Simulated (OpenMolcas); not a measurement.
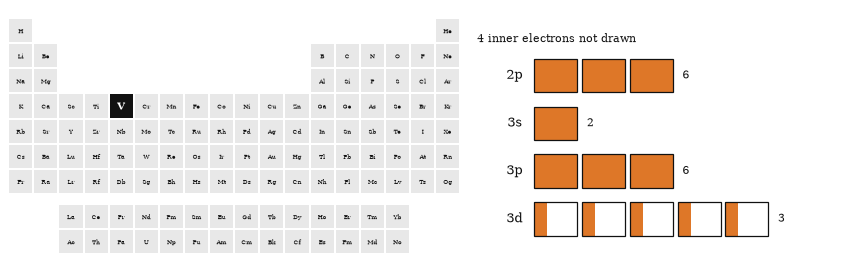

Left, the place of vanadium in the periodic table; right, the outer shells of the leading configuration of the lowest level: a box for each of the 2l + 1 orbitals, shaded by the share of the shell that is filled, with the electron count at the right.

## Multiconfigurational calculation: V²⁺ (part 1 of 2)

- system: V²⁺, among 4 point charges of −2 e at 2.04 Å, tetrahedron (Td), whose field is part of the energies.
- method: state-averaged CASSCF, active space 3 electrons in the shell 3d, basis ANO-RCC-VDZP, DKH2 scalar Hamiltonian, spin-orbit coupling by RASSI with atomic mean-field integrals (OpenMolcas)

### The input
```
&GATEWAY
Coord
1

V 0.0 0.0 0.0
Basis=ANO-RCC-VDZP
Group=NoSym
NoMove
AngMom=0.0 0.0 0.0
AMFI
XField
4 Angstrom 0
1.177795 1.177795 1.177795 -2.000000
1.177795 -1.177795 -1.177795 -2.000000
-1.177795 1.177795 -1.177795 -2.000000
-1.177795 -1.177795 1.177795 -2.000000
&SEWARD
&RASSCF
FileOrb=start.orb
Symmetry=1
Spin=4
nActEl=3 0 0
Inactive=9
Ras2=5
CIRoot=10 10 1
SDav=10
CIMx=300
Iter=120 100
PrWF=0.3
OrbListing=Nothing
MaxOrb=0
>>> COPY $Project.JobIph JOB001
&RASSCF
FileOrb=start.orb
Symmetry=1
Spin=2
nActEl=3 0 0
Inactive=9
Ras2=5
CIRoot=40 40 1
SDav=40
CIMx=300
Iter=120 100
PrWF=0.3
OrbListing=Nothing
MaxOrb=0
>>> COPY $Project.JobIph JOB002
&RASSI
NrOfJobIphs=2 10 40
1 2 3 4 5 6 7 8 9 10
1 2 3 4 5 6 7 8 9 10 11 12 13 14 15 16 17 18 19 20 21 22 23 24 25 26 27
28 29 30 31 32 33 34 35 36 37 38 39 40
IphNames
JOB001
JOB002
EJob
SpinOrbit
DIPRint=1.0
SOCoupling=1000.0
Subsets=2
Property=9
'ANGMOM' 1 'ANGMOM' 2 'ANGMOM' 3 'MLTPL  1' 1 'MLTPL  1' 2 'MLTPL  1' 3
'AMFI' 1 'AMFI' 2 'AMFI' 3
SOProperty=3
'ANGMOM' 1 'ANGMOM' 2 'ANGMOM' 3
```

The file start.orb holds starting orbitals from an earlier step. A driver script formed the levels outside the program, from RASSI's spin-orbit matrix and the active-space energies, averaged over the components of each term or state.

Hardware: 1 thread of Arm Neoverse V1, 112 GiB of memory available, shared host.

Launched with:
```bash
OMP_NUM_THREADS=1 MOLCAS_MEM=1689 MOLCAS_PROJECT=a pymolcas a.inp > a.log  # once for each step of the input, in one work folder
```

### Log (extracts)
```
--- SEWARD ---
Basis set label: V.ANO-RCC...5S4P2D1F.

      Electronic valence basis set:
      ------------------
      Associated Effective Charge  23.000000 au
      Associated Actual Charge     23.000000 au
      Nuclear Model: Point charge

      Shell  nPrim  nBasis  Cartesian Spherical Contaminant
         s      21       5        X
         p      15       4        X
         d      10       2                 X
         f       6       1                 X
                  Relativistic Douglas-Kroll-Hess integrals:
                    - DKH order of Hamiltonian: 2
                    - DKH order of Properties : 0
                  Atomic mean-field integrals
--- RASSCF ---
Wave function specifications:
      -----------------------------

      Number of closed shell electrons          18
      Number of electrons in active shells       3
      Max number of holes in RAS1 space          0
      Max nr of electrons in RAS3 space          0
      Number of inactive orbitals                9
      Number of active orbitals                  5
      Number of secondary orbitals              20
      Spin quantum number                      1.5
      State symmetry                             1
Orbital specifications:
      -----------------------

      Symmetry species                           1
                                                 a
      Frozen orbitals                            0
      Inactive orbitals                          9
      Active orbitals                            5
      RAS1 orbitals                              0
      RAS2 orbitals                              5
      RAS3 orbitals                              0
      Secondary orbitals                        20
      Deleted orbitals                           0
      Number of basis functions                 34
      Number of CSFs                            10
      Number of root(s) required                10
      Iter CI   SX   CI       RASSCF       Energy    max ROT     max BLB   max BLB  Level Ln srch  Step   QN
          iter iter root      energy       change     param      element    value   shift minimum  type update
 Nr of preliminary CI iterations:   1
        1   1    7    0  -951.51450191    0.00E+00  -7.77E-02    7  20 1 -1.23E-01*  0.79   0.00    SX    NO
        2   1    7    0  -951.56041086   -4.59E-02*  4.22E-02    9  22 1  4.51E-02*  0.87   0.00    SX    NO
        3   1    6    0  -951.56741977   -7.01E-03*  2.94E-02   10  19 1  1.67E-02*  0.86   0.00    SX    NO
        4   1    6    0  -951.57016621   -2.75E-03* -2.09E-02   11  17 1  1.16E-02*  0.86   0.00    SX    NO
        5   1    6    0  -951.57144793   -1.28E-03* -2.82E-02   11  17 1  8.24E-03*  0.85   2.50    LS   YES
        6   1    6    0  -951.57246367   -1.02E-03* -1.86E-02    9  22 1 -5.40E-03*  0.85   1.70    LS   YES
        7   1    6    0  -951.57267368   -2.10E-04*  4.66E-03    9  22 1 -8.80E-03*  0.84   1.07    QN   YES
        8   1    6    0  -951.57281304   -1.39E-04*  5.40E-03    9  22 1 -3.39E-03*  0.84   2.19    LS   YES
        9   1    6    0  -951.57287139   -5.83E-05* -1.57E-03    9  22 1  2.87E-03*  0.84   1.03    QN   YES
       10   1    5    0  -951.57288058   -9.20E-06* -2.92E-04    9  22 1  4.19E-04*  0.84   1.11    QN   YES
       11   1    4    0  -951.57288106   -4.72E-07* -1.24E-04   14  27 1  1.28E-04*  0.84   1.42    LS   YES
       12   1    5    0  -951.57288110   -4.58E-08*  1.25E-04   12  25 1  8.69E-05   0.84   1.00    QN   YES
       13   1    4    0  -951.57288115   -4.52E-08* -6.10E-05   12  25 1  2.91E-05   0.84   1.40    QN   YES
       14   1    4    0  -951.57288115   -5.68E-09  -6.70E-06    8  18 1 -1.36E-05   0.84   1.10    QN   YES
      Convergence after 14 iterations
       15   1    4    0  -951.57288115   -2.54E-10  -6.70E-06    8  18 1 -4.08E-06   0.84   1.10    QN   YES
      Natural orbitals and occupation numbers for root  1
      sym 1:   0.034793   0.965207   1.000000   0.965207   0.034793
      Natural orbitals and occupation numbers for root  2
      sym 1:   0.989612   0.010388   0.989612   0.010388   1.000000
      Natural orbitals and occupation numbers for root  3
      sym 1:   0.064291   0.935709   0.064291   1.000000   0.935709
::    RASSCF root number  1 Total energy:   -951.59635093
::    RASSCF root number  2 Total energy:   -951.59635093
::    RASSCF root number  3 Total energy:   -951.59635093
::    RASSCF root number  4 Total energy:   -951.58930532
::    RASSCF root number  5 Total energy:   -951.58930532
::    RASSCF root number  6 Total energy:   -951.58930532
::    RASSCF root number  7 Total energy:   -951.58101853
::    RASSCF root number  8 Total energy:   -951.53027475
::    RASSCF root number  9 Total energy:   -951.53027475
::    RASSCF root number 10 Total energy:   -951.53027475
--- RASSCF ---
Wave function specifications:
      -----------------------------

      Number of closed shell electrons          18
      Number of electrons in active shells       3
      Max number of holes in RAS1 space          0
      Max nr of electrons in RAS3 space          0
      Number of inactive orbitals                9
      Number of active orbitals                  5
      Number of secondary orbitals              20
      Spin quantum number                      0.5
      State symmetry                             1
Orbital specifications:
      -----------------------

      Symmetry species                           1
                                                 a
      Frozen orbitals                            0
      Inactive orbitals                          9
      Active orbitals                            5
      RAS1 orbitals                              0
      RAS2 orbitals                              5
      RAS3 orbitals                              0
      Secondary orbitals                        20
      Deleted orbitals                           0
      Number of basis functions                 34
      Number of CSFs                            40
      Number of root(s) required                40
      Iter CI   SX   CI       RASSCF       Energy    max ROT     max BLB   max BLB  Level Ln srch  Step   QN
          iter iter root      energy       change     param      element    value   shift minimum  type update
 Nr of preliminary CI iterations:   1
        1   1    6    0  -951.48324186    0.00E+00  -1.17E-02   14  27 1 -9.91E-03*  0.84   0.00    SX    NO
        2   1    6    0  -951.48444420   -1.20E-03*  5.28E-03    7  20 1 -1.18E-02*  0.82   0.00    SX    NO
        3   1    6    0  -951.48474054   -2.96E-04*  4.00E-03    7  20 1 -5.29E-03*  0.82   0.00    SX    NO
        4   1    6    0  -951.48485007   -1.10E-04*  2.94E-03    7  20 1 -2.94E-03*  0.82   0.00    SX    NO
        5   1    5    0  -951.48489764   -4.76E-05*  4.33E-03    7  20 1 -1.67E-03*  0.81   2.50    LS   YES
        6   1    5    0  -951.48493478   -3.71E-05*  1.91E-03   13  18 1  5.68E-04*  0.81   1.44    LS   YES
        7   1    5    0  -951.48493868   -3.90E-06*  8.12E-04    7  20 1  9.95E-04*  0.81   1.01    QN   YES
        8   1    5    0  -951.48494336   -4.68E-06*  1.09E-03    7  20 1  5.69E-04*  0.81   2.35    LS   YES
        9   1    5    0  -951.48494566   -2.31E-06* -5.76E-05    7  17 1 -1.21E-04*  0.81   1.01    QN   YES
       10   1    5    0  -951.48494571   -4.87E-08* -5.43E-05    7  20 1 -3.70E-05   0.81   1.69    QN   YES
       11   1    3    0  -951.48494573   -1.28E-08* -4.58E-06    7  17 1  1.01E-05   0.81   1.03    QN   YES
       12   1    3    0  -951.48494573   -2.00E-10  -1.97E-06    7  17 1  4.65E-06   0.81   1.56    QN   YES
      Convergence after 12 iterations
       13   1    3    0  -951.48494573   -4.07E-11  -1.97E-06    4  21 1  3.41E-07   0.81   1.56    QN   YES
      Natural orbitals and occupation numbers for root  1
      sym 1:   0.251444   1.528151   0.172323   0.170527   0.877555
      Natural orbitals and occupation numbers for root  2
      sym 1:   0.144752   0.877555   0.223874   0.225669   1.528151
      Natural orbitals and occupation numbers for root  3
      sym 1:   0.666667   0.500000   0.666667   0.666667   0.500000
::    RASSCF root number  1 Total energy:   -951.53257165
::    RASSCF root number  2 Total energy:   -951.53257165
::    RASSCF root number  3 Total energy:   -951.53082107
::    RASSCF root number  4 Total energy:   -951.53066299
::    RASSCF root number  5 Total energy:   -951.53066299
::    RASSCF root number  6 Total energy:   -951.53066299
::    RASSCF root number  7 Total energy:   -951.52872340
::    RASSCF root number  8 Total energy:   -951.52872340
::    RASSCF root number  9 Total energy:   -951.52872340
::    RASSCF root number 10 Total energy:   -951.51112566
::    RASSCF root number 11 Total energy:   -951.51112566
::    RASSCF root number 12 Total energy:   -951.51112566
::    RASSCF root number 13 Total energy:   -951.50948542
::    RASSCF root number 14 Total energy:   -951.50948542
::    RASSCF root number 15 Total energy:   -951.50948542
::    RASSCF root number 16 Total energy:   -951.50899406
::    RASSCF root number 17 Total energy:   -951.50899406
::    RASSCF root number 18 Total energy:   -951.50771173
::    RASSCF root number 19 Total energy:   -951.50771173
::    RASSCF root number 20 Total energy:   -951.50771173
::    RASSCF root number 21 Total energy:   -951.50453957
::    RASSCF root number 22 Total energy:   -951.50453957
::    RASSCF root number 23 Total energy:   -951.50453957
::    RASSCF root number 24 Total energy:   -951.49997811
::    RASSCF root number 25 Total energy:   -951.49997811
::    RASSCF root number 26 Total energy:   -951.49769775
::    RASSCF root number 27 Total energy:   -951.49769775
::    RASSCF root number 28 Total energy:   -951.49769775
::    RASSCF root number 29 Total energy:   -951.45343920
::    RASSCF root number 30 Total energy:   -951.45139454
```

(Continued in part 2.) Outcome of the run: converged.

The OpenMolcas run behind this took 13 s (wall time) on one thread of Arm Neoverse V1. The machine was shared, so the time is rough.
